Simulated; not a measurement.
**BGeH₂ (doublet): BHLYP, wB97M-V, B2PLYP, RPA-PBE over a scan of the distance Ge1–B2, cc-pVTZ**

Aim: run BGeH₂ (doublet) with these functionals over a scan of the distance Ge1–B2, and hold them against the top wave-function level at the same points.

The runs use an electronic-structure code, Gaussian basis; cc-pVTZ, all electrons in the functionals, frozen cores in the correlation of double hybrids and RPA.

To be run: BHLYP, wB97M-V, B2PLYP, RPA-PBE, at 1.699 Å; 1.885 Å; 2.026 Å; 2.569 Å; 3.482 Å; 4.997 Å.

## (1) The system

The geometry derives from a PBE0/def2-TZVP stationary point (not a proven minimum). One bond is set to the value named and the two fragments are kept rigid. No spin-orbit coupling is included. The filled d shell of Ge may be among the frozen orbitals whatever the setting's name suggests; the logs give the count.

4 atoms, charge 0, spin multiplicity 2.

Atoms are counted from 1 here; the program's logs count them from 0.

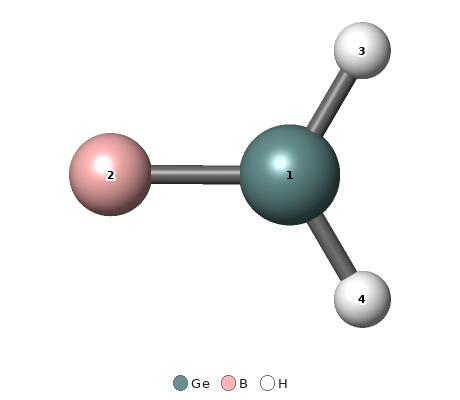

The structure; germanium teal, boron pink, hydrogen white; atoms are numbered from 1 in the order of the file.

No dispersion term is added; wB97M-V holds VV10 nonlocal correlation.

The geometry shown and the zero of energy belong to the point 1.885 Å. The yardstick, UCCSDT(Q), and other wave-function levels (R restricted, U unrestricted, valence and pair active spaces) come from earlier runs.

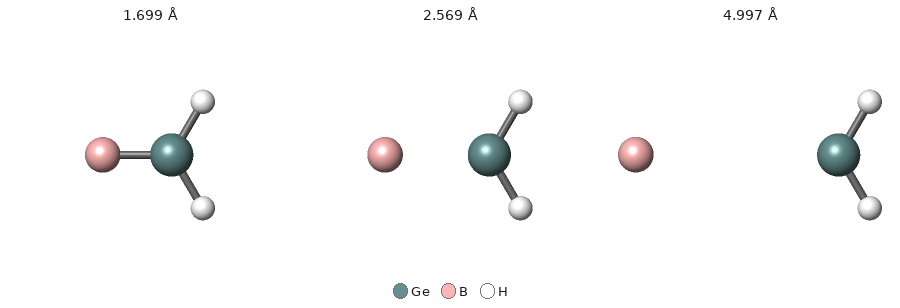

Three points of the scan; sticks are drawn by distance.

## (2) BHLYP, 1.699 Å

Contents of in.yaml:

```yaml
crystal:
  periodic: [false, false, false]
  atoms:
    - {symbol: Ge, position_ang: [0.000000, 0.000000, -0.196850]}
    - {symbol: B, position_ang: [0.000000, 0.000000, 1.502150]}
    - {symbol: H, position_ang: [0.000000, 1.313392, -0.962626]}
    - {symbol: H, position_ang: [0.000000, -1.313392, -0.962626]}
basis:
  gaussian: {orbitals: cc-pVTZ}
magnetization: {spin_polarized: true, initial_magnetization: 1}
hamiltonian: {xc: {name: BHLYP}}
```

Launch:

```console
$ dft run in.yaml --threads 1 --pin off --events-out ev --progress --plain --max-ram 2816MiB --backend cpu
```

What it wrote, shortened:

```text
Functional definition: BHLYP
  name "BHLYP"
  cite "Becke, J. Chem. Phys. 98, 1372 (1993) doi:10.1063/1.464304"
  cite "Becke, Phys. Rev. A 38, 3098 (1988) doi:10.1103/PhysRevA.38.3098"
  cite "Lee, Yang & Parr, Phys. Rev. B 37, 785 (1988) doi:10.1103/PhysRevB.37.785"
[...]
796 factors; their error is unknown
[...]
mean field -57221.58350018 eV, -2102.8544074493 hartree, gradient 1.4e-5 eV, S^2 0.772116; 2 other end points of the search recorded, 0 dependent functions left out
reference -57221.58364004 eV, -2102.8544125889 hartree; 20, 19 occupied and 81, 82 virtual orbitals, 796 factors
Total energy: -57221.58364004 eV, -2102.8544125889 hartree
```

It took 6.5 s on 1 thread of AMD EPYC 7R13, shared host; peak memory 0.3 GiB.

From the report: ⟨S²⟩ of the determinant 0.772 (pure doublet: 0.75).

## (3) BHLYP, 1.885 Å

Contents of in.yaml:

```yaml
crystal:
  periodic: [false, false, false]
  atoms:
    - {symbol: Ge, position_ang: [0.000000, 0.000000, -0.220401]}
    - {symbol: B, position_ang: [0.000000, 0.000000, 1.664781]}
    - {symbol: H, position_ang: [0.000000, 1.313392, -0.986177]}
    - {symbol: H, position_ang: [0.000000, -1.313392, -0.986177]}
basis:
  gaussian: {orbitals: cc-pVTZ}
magnetization: {spin_polarized: true, initial_magnetization: 1}
hamiltonian: {xc: {name: BHLYP}}
```

Same command.

What it wrote, shortened:

```text
Functional definition: BHLYP
  name "BHLYP"
  cite "Becke, J. Chem. Phys. 98, 1372 (1993) doi:10.1063/1.464304"
  cite "Becke, Phys. Rev. A 38, 3098 (1988) doi:10.1103/PhysRevA.38.3098"
  cite "Lee, Yang & Parr, Phys. Rev. B 37, 785 (1988) doi:10.1103/PhysRevB.37.785"
[...]
796 factors; their error is unknown
[...]
mean field -57222.05620496 eV, -2102.8717790296 hartree, gradient 3.0e-6 eV, S^2 0.814691; 6 other end points of the search recorded, 0 dependent functions left out
reference -57222.05634800 eV, -2102.8717842862 hartree; 20, 19 occupied and 81, 82 virtual orbitals, 796 factors
Total energy: -57222.05634800 eV, -2102.8717842862 hartree
```

Run time: 14 s. Hardware: 1 thread of AMD EPYC 7R13, shared host; peak memory 0.28 GiB.

From the report: ⟨S²⟩ of the determinant 0.815 (pure doublet: 0.75).

## (4) BHLYP, 2.026 Å

Contents of in.yaml:

```yaml
crystal:
  periodic: [false, false, false]
  atoms:
    - {symbol: Ge, position_ang: [0.000000, 0.000000, -0.238214]}
    - {symbol: B, position_ang: [0.000000, 0.000000, 1.787786]}
    - {symbol: H, position_ang: [0.000000, 1.313392, -1.003990]}
    - {symbol: H, position_ang: [0.000000, -1.313392, -1.003990]}
basis:
  gaussian: {orbitals: cc-pVTZ}
magnetization: {spin_polarized: true, initial_magnetization: 1}
hamiltonian: {xc: {name: BHLYP}}
```

The command is unchanged.

What it wrote, shortened:

```text
Functional definition: BHLYP
  name "BHLYP"
  cite "Becke, J. Chem. Phys. 98, 1372 (1993) doi:10.1063/1.464304"
  cite "Becke, Phys. Rev. A 38, 3098 (1988) doi:10.1103/PhysRevA.38.3098"
  cite "Lee, Yang & Parr, Phys. Rev. B 37, 785 (1988) doi:10.1103/PhysRevB.37.785"
[...]
796 factors; their error is unknown
[...]
mean field -57222.20566560 eV, -2102.8772716067 hartree, gradient 7.6e-6 eV, S^2 1.077012; 7 other end points of the search recorded, 0 dependent functions left out
reference -57222.20580820 eV, -2102.8772768470 hartree; 20, 19 occupied and 81, 82 virtual orbitals, 796 factors
Total energy: -57222.20580820 eV, -2102.8772768470 hartree
```

It took 19 s on 1 thread of AMD EPYC 7R13, shared host; peak memory 0.28 GiB.

From the report: ⟨S²⟩ of the determinant 1.077 (pure doublet: 0.75).

From 1.885 Å: -14.4 kJ/mol.

## (5) BHLYP, 2.569 Å

Contents of in.yaml:

```yaml
crystal:
  periodic: [false, false, false]
  atoms:
    - {symbol: Ge, position_ang: [0.000000, 0.000000, -0.306900]}
    - {symbol: B, position_ang: [0.000000, 0.000000, 2.262100]}
    - {symbol: H, position_ang: [0.000000, 1.313392, -1.072676]}
    - {symbol: H, position_ang: [0.000000, -1.313392, -1.072676]}
basis:
  gaussian: {orbitals: cc-pVTZ}
magnetization: {spin_polarized: true, initial_magnetization: 1}
hamiltonian: {xc: {name: BHLYP}}
```

Same command.

What it wrote, shortened:

```text
Functional definition: BHLYP
  name "BHLYP"
  cite "Becke, J. Chem. Phys. 98, 1372 (1993) doi:10.1063/1.464304"
  cite "Becke, Phys. Rev. A 38, 3098 (1988) doi:10.1103/PhysRevA.38.3098"
  cite "Lee, Yang & Parr, Phys. Rev. B 37, 785 (1988) doi:10.1103/PhysRevB.37.785"
[...]
796 factors; their error is unknown
[...]
mean field -57221.48284966 eV, -2102.8507086107 hartree, gradient 1.1e-5 eV, S^2 0.762305; 4 other end points of the search recorded, 0 dependent functions left out
reference -57221.48299879 eV, -2102.8507140911 hartree; 20, 19 occupied and 81, 82 virtual orbitals, 796 factors
Total energy: -57221.48299879 eV, -2102.8507140911 hartree
```

It took 7 s on 1 thread of AMD EPYC 7R13, shared host; peak memory 0.3 GiB.

From the report: ⟨S²⟩ of the determinant 0.762 (pure doublet: 0.75).

From 1.885 Å: +55.3 kJ/mol.

## (6) BHLYP, 3.482 Å

Contents of in.yaml:

```yaml
crystal:
  periodic: [false, false, false]
  atoms:
    - {symbol: Ge, position_ang: [0.000000, 0.000000, -0.422388]}
    - {symbol: B, position_ang: [0.000000, 0.000000, 3.059612]}
    - {symbol: H, position_ang: [0.000000, 1.313392, -1.188164]}
    - {symbol: H, position_ang: [0.000000, -1.313392, -1.188164]}
basis:
  gaussian: {orbitals: cc-pVTZ}
magnetization: {spin_polarized: true, initial_magnetization: 1}
hamiltonian: {xc: {name: BHLYP}}
```

Same command.

What it wrote, shortened:

```text
Functional definition: BHLYP
  name "BHLYP"
  cite "Becke, J. Chem. Phys. 98, 1372 (1993) doi:10.1063/1.464304"
  cite "Becke, Phys. Rev. A 38, 3098 (1988) doi:10.1103/PhysRevA.38.3098"
  cite "Lee, Yang & Parr, Phys. Rev. B 37, 785 (1988) doi:10.1103/PhysRevB.37.785"
[...]
796 factors; their error is unknown
[...]
mean field -57220.21455058 eV, -2102.8040994794 hartree, gradient 8.4e-6 eV, S^2 0.925120; 7 other end points of the search recorded, 0 dependent functions left out
reference -57220.21470794 eV, -2102.8041052622 hartree; 20, 19 occupied and 81, 82 virtual orbitals, 796 factors
Total energy: -57220.21470794 eV, -2102.8041052622 hartree
```

Run time: 15 s. Hardware: 1 thread of AMD EPYC 7R13, shared host; peak memory 0.27 GiB.

From the report: ⟨S²⟩ of the determinant 0.925 (pure doublet: 0.75).

From 1.885 Å: +177.7 kJ/mol.

## (7) BHLYP, 4.997 Å

Contents of in.yaml:

```yaml
crystal:
  periodic: [false, false, false]
  atoms:
    - {symbol: Ge, position_ang: [0.000000, 0.000000, -0.614026]}
    - {symbol: B, position_ang: [0.000000, 0.000000, 4.382974]}
    - {symbol: H, position_ang: [0.000000, 1.313392, -1.379802]}
    - {symbol: H, position_ang: [0.000000, -1.313392, -1.379802]}
basis:
  gaussian: {orbitals: cc-pVTZ}
magnetization: {spin_polarized: true, initial_magnetization: 1}
hamiltonian: {xc: {name: BHLYP}}
```

Same command.

What it wrote, shortened:

```text
Functional definition: BHLYP
  name "BHLYP"
  cite "Becke, J. Chem. Phys. 98, 1372 (1993) doi:10.1063/1.464304"
  cite "Becke, Phys. Rev. A 38, 3098 (1988) doi:10.1103/PhysRevA.38.3098"
  cite "Lee, Yang & Parr, Phys. Rev. B 37, 785 (1988) doi:10.1103/PhysRevB.37.785"
[...]
796 factors; their error is unknown
[...]
mean field -57220.07981887 eV, -2102.7991481805 hartree, gradient 2.4e-6 eV, S^2 1.012963; 11 other end points of the search recorded, 0 dependent functions left out
reference -57220.07999525 eV, -2102.7991546622 hartree; 20, 19 occupied and 81, 82 virtual orbitals, 796 factors
Total energy: -57220.07999525 eV, -2102.7991546622 hartree
```

It took 21 s on 1 thread of AMD EPYC 7R13, shared host; peak memory 0.29 GiB.

From the report: ⟨S²⟩ of the determinant 1.013 (pure doublet: 0.75).

From 1.885 Å: +190.7 kJ/mol.

## (8) wB97M-V, 1.699 Å

Contents of in.yaml:

```yaml
crystal:
  periodic: [false, false, false]
  atoms:
    - {symbol: Ge, position_ang: [0.000000, 0.000000, -0.196850]}
    - {symbol: B, position_ang: [0.000000, 0.000000, 1.502150]}
    - {symbol: H, position_ang: [0.000000, 1.313392, -0.962626]}
    - {symbol: H, position_ang: [0.000000, -1.313392, -0.962626]}
basis:
  gaussian: {orbitals: cc-pVTZ}
magnetization: {spin_polarized: true, initial_magnetization: 1}
hamiltonian: {xc: {name: wB97M-V}}
output: {orbitals: {seedname: orbitals}}
```

The command is unchanged.

What it wrote, shortened:

```text
Functional definition: wB97M-V
  name "wB97M-V"
  cite "Mardirossian & Head-Gordon, J. Chem. Phys. 144, 214110 (2016) doi:10.1063/1.4952647"
  cite "Becke, J. Chem. Phys. 107, 8554 (1997) doi:10.1063/1.475007"
  cite "Vydrov & Van Voorhis, J. Chem. Phys. 133, 244103 (2010) doi:10.1063/1.3521275"
  # Of w^i u^j: cxij and so on, Table III.
[...]
  gx(w, u) = 1 - cx + cx01*u + cx10*w
[...]
      + integral(e_c_pw_mod_opposite_spin*gos(b97_w_opposite, b97_u_opposite)) + vv10(b, c)
739 factors; their error is unknown
152 factors; integrals over basis functions are off by at most 4.7e-5 eV
[...]
mean field -57218.74735303 eV, -2102.7501809640 hartree, gradient 3.1e-5 eV, S^2 0.770883; 2 other end points of the search recorded, 0 dependent functions left out
reference -57218.74739103 eV, -2102.7501823605 hartree; 20, 19 occupied and 81, 82 virtual orbitals, 739 factors
Total energy: -57218.74739103 eV, -2102.7501823605 hartree
```

Run time: 11 s. Hardware: 1 thread of AMD EPYC 7R13, shared host; peak memory 0.31 GiB.

From the report: ⟨S²⟩ of the determinant 0.771 (pure doublet: 0.75).

## (9) wB97M-V, 1.885 Å

Contents of in.yaml:

```yaml
crystal:
  periodic: [false, false, false]
  atoms:
    - {symbol: Ge, position_ang: [0.000000, 0.000000, -0.220401]}
    - {symbol: B, position_ang: [0.000000, 0.000000, 1.664781]}
    - {symbol: H, position_ang: [0.000000, 1.313392, -0.986177]}
    - {symbol: H, position_ang: [0.000000, -1.313392, -0.986177]}
basis:
  gaussian: {orbitals: cc-pVTZ}
magnetization: {spin_polarized: true, initial_magnetization: 1}
hamiltonian: {xc: {name: wB97M-V}}
output: {orbitals: {seedname: orbitals}}
```

Launched as before.

What it wrote, shortened:

```text
Functional definition: wB97M-V
  name "wB97M-V"
  cite "Mardirossian & Head-Gordon, J. Chem. Phys. 144, 214110 (2016) doi:10.1063/1.4952647"
  cite "Becke, J. Chem. Phys. 107, 8554 (1997) doi:10.1063/1.475007"
  cite "Vydrov & Van Voorhis, J. Chem. Phys. 133, 244103 (2010) doi:10.1063/1.3521275"
  # Of w^i u^j: cxij and so on, Table III.
[...]
  gx(w, u) = 1 - cx + cx01*u + cx10*w
[...]
      + integral(e_c_pw_mod_opposite_spin*gos(b97_w_opposite, b97_u_opposite)) + vv10(b, c)
739 factors; their error is unknown
152 factors; integrals over basis functions are off by at most 6.8e-5 eV
[...]
mean field -57219.20396429 eV, -2102.7669611182 hartree, gradient 4.7e-6 eV, S^2 0.795556; 6 other end points of the search recorded, 0 dependent functions left out
reference -57219.20400267 eV, -2102.7669625288 hartree; 20, 19 occupied and 81, 82 virtual orbitals, 739 factors
Total energy: -57219.20400267 eV, -2102.7669625288 hartree
```

It took 39 s on 1 thread of AMD EPYC 7R13, shared host; peak memory 0.39 GiB.

From the report: ⟨S²⟩ of the determinant 0.796 (pure doublet: 0.75).

## (10) wB97M-V, 2.026 Å

Contents of in.yaml:

```yaml
crystal:
  periodic: [false, false, false]
  atoms:
    - {symbol: Ge, position_ang: [0.000000, 0.000000, -0.238214]}
    - {symbol: B, position_ang: [0.000000, 0.000000, 1.787786]}
    - {symbol: H, position_ang: [0.000000, 1.313392, -1.003990]}
    - {symbol: H, position_ang: [0.000000, -1.313392, -1.003990]}
basis:
  gaussian: {orbitals: cc-pVTZ}
magnetization: {spin_polarized: true, initial_magnetization: 1}
hamiltonian: {xc: {name: wB97M-V}}
output: {forces: true, orbitals: {seedname: orbitals}}
```

The command is unchanged.

What it wrote:

```text
Functional definition: wB97M-V
  name "wB97M-V"
  cite "Mardirossian & Head-Gordon, J. Chem. Phys. 144, 214110 (2016) doi:10.1063/1.4952647"
  cite "Becke, J. Chem. Phys. 107, 8554 (1997) doi:10.1063/1.475007"
  cite "Vydrov & Van Voorhis, J. Chem. Phys. 133, 244103 (2010) doi:10.1063/1.3521275"
  # Of w^i u^j: cxij and so on, Table III.
  parameter omega = 0.3/bohr
  parameter cx = 0.15
  parameter cx01 = 1.007
  parameter cx10 = 0.259
  parameter css00 = 0.443
  parameter css04 = -1.437
  parameter css10 = -4.535
  parameter css20 = -3.390
  parameter css43 = 4.278
  parameter cos00 = 1.000
  parameter cos10 = 1.358
  parameter cos20 = 2.924
  parameter cos21 = -8.812
  parameter cos60 = -1.390
  parameter cos61 = 9.142
  parameter b = 6.0
  parameter c = 0.01
  gx(w, u) = 1 - cx + cx01*u + cx10*w
  gss(w, u) = css00 + css04*u^4 + css10*w + css20*w^2 + css43*w^4*u^3
  gos(w, u) = cos00 + cos10*w + (cos20 + cos21*u)*w^2 + (cos60 + cos61*u)*w^6
  exchange = spin_sum(e_x_unif_sr(omega)*gx(b97_w, b97_u_x)) + cx*exact_x_sr(omega) + exact_x_lr(omega)
  correlation = spin_sum(e_c_pw_mod_same_spin*gss(b97_w, b97_u_same))
      + integral(e_c_pw_mod_opposite_spin*gos(b97_w_opposite, b97_u_opposite)) + vv10(b, c)
739 factors; their error is unknown
152 factors; integrals over basis functions are off by at most 8.2e-5 eV
mean field evaluation 1: about -57218.9399 eV, gradient 7.8e0 eV
mean field evaluation 2: about -57219.2087 eV, gradient 4.8e0 eV
mean field evaluation 4: about -57219.2889 eV, gradient 2.7e-1 eV
mean field evaluation 8: about -57219.4115 eV, gradient 1.7e-1 eV
mean field evaluation 16: about -57219.4117 eV, gradient 1.4e-4 eV
mean field evaluation 32: about -57219.4117 eV, gradient 8.3e-6 eV
mean field -57219.41167887 eV, -2102.7745944883 hartree, gradient 8.3e-6 eV, S^2 0.752560; 2 other end points of the search recorded, 0 dependent functions left out
the calculation of the forces begins
reference -57219.41171759 eV, -2102.7745959113 hartree; 20, 19 occupied and 81, 82 virtual orbitals, 739 factors
Total energy: -57219.41171759 eV, -2102.7745959113 hartree
Atom 0 at     0.000000     0.000000    -0.238214 Å, force    -0.000000     0.000000    -0.115065 eV/Å
Atom 1 at     0.000000     0.000000     1.787786 Å, force    -0.000000     0.000000     0.828862 eV/Å
Atom 2 at     0.000000     1.313392    -1.003990 Å, force     0.000000    -0.035328    -0.356898 eV/Å
Atom 3 at     0.000000    -1.313392    -1.003990 Å, force    -0.000000     0.035328    -0.356898 eV/Å
Dipole moment:    -0.000000    -0.000000    -0.534736 e Å
```

Wall time 22 s (1 thread of AMD EPYC 7R13, shared host); peak memory 0.4 GiB.

From the report: ⟨S²⟩ of the determinant 0.753 (pure doublet: 0.75).

From 1.885 Å: -20.0 kJ/mol.

[end of part 1 of 3]
